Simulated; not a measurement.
# CaGa2P2: the cost of one run

Method: DFT PBE, scalar-relativistic, plane waves, PAW.

## Step 1: The starting structure

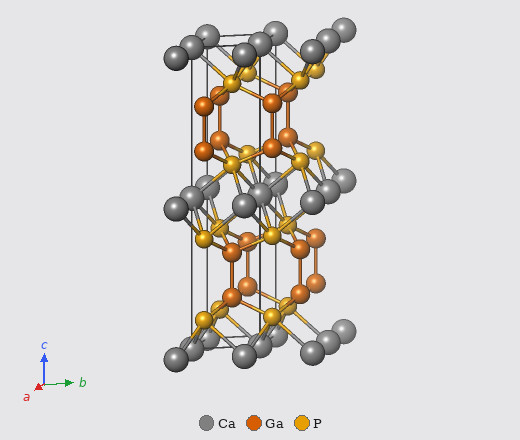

The starting structure, seen slightly off an axis (calcium grey, gallium orange, phosphorus amber). 2×2×1 cells are drawn. Atoms on the faces are drawn again on the opposite ones.

Coordinates:

```xyz
10
Lattice="3.8409 0.0000 0.0000 -1.9205 3.3264 0.0000 0.0000 0.0000 16.4000" Properties=species:S:1:pos:R:3 pbc="T T T"
Ca    0.0000    0.0000    0.0000
Ca    0.0000    0.0000    8.2000
Ga    1.9205    1.1088   13.5224
Ga    0.0000    2.2176    2.8777
Ga    0.0000    2.2176    5.3224
Ga    1.9205    1.1088   11.0777
P     1.9205    1.1088    6.3062
P     0.0000    2.2176   10.0939
P     0.0000    2.2176   14.5062
P     1.9205    1.1088    1.8939
```

The structure comes from the Materials Project (structure only).

## Step 2: Reference: the cell as listed

Input file input.yaml:

```yaml
crystal:
  lattice:
    - [3.8409401839, 0.0, 0.0]
    - [-1.9204700919, 3.3263517737, 0.0]
    - [0.0, 0.0, 16.40002148]
  atoms:
    - { symbol: Ca, position: [0.0, 0.0, 0.0] }
    - { symbol: Ca, position: [0.0, 0.0, 0.5] }
    - { symbol: Ga, position: [0.66666667, 0.33333333, 0.82453344] }
    - { symbol: Ga, position: [0.33333333, 0.66666667, 0.17546656] }
    - { symbol: Ga, position: [0.33333333, 0.66666667, 0.32453344] }
    - { symbol: Ga, position: [0.66666667, 0.33333333, 0.67546656] }
    - { symbol: P, position: [0.66666667, 0.33333333, 0.38452144] }
    - { symbol: P, position: [0.33333333, 0.66666667, 0.61547856] }
    - { symbol: P, position: [0.33333333, 0.66666667, 0.88452144] }
    - { symbol: P, position: [0.66666667, 0.33333333, 0.11547856] }
basis:
  ecutwfc: 420
kpoints:
  mp_grid: { grid: [12, 12, 4] }
hamiltonian:
  xc: pbe
scf:
  occupations: { method: gaussian, width: 0.01 }
output:
  forces: true
  stress: true
  eigenvalues: true
  populations: true
```

On the command line:

```sh
dft run input.yaml --threads 2 --pin off --max-ram 3584MiB --backend cpu --events-out ev --progress --plain --runs-dir out
```

What time and memory should one allow on 2 threads of Arm Neoverse V2, shared host?

About 23 s, with a peak of 0.76 GiB.
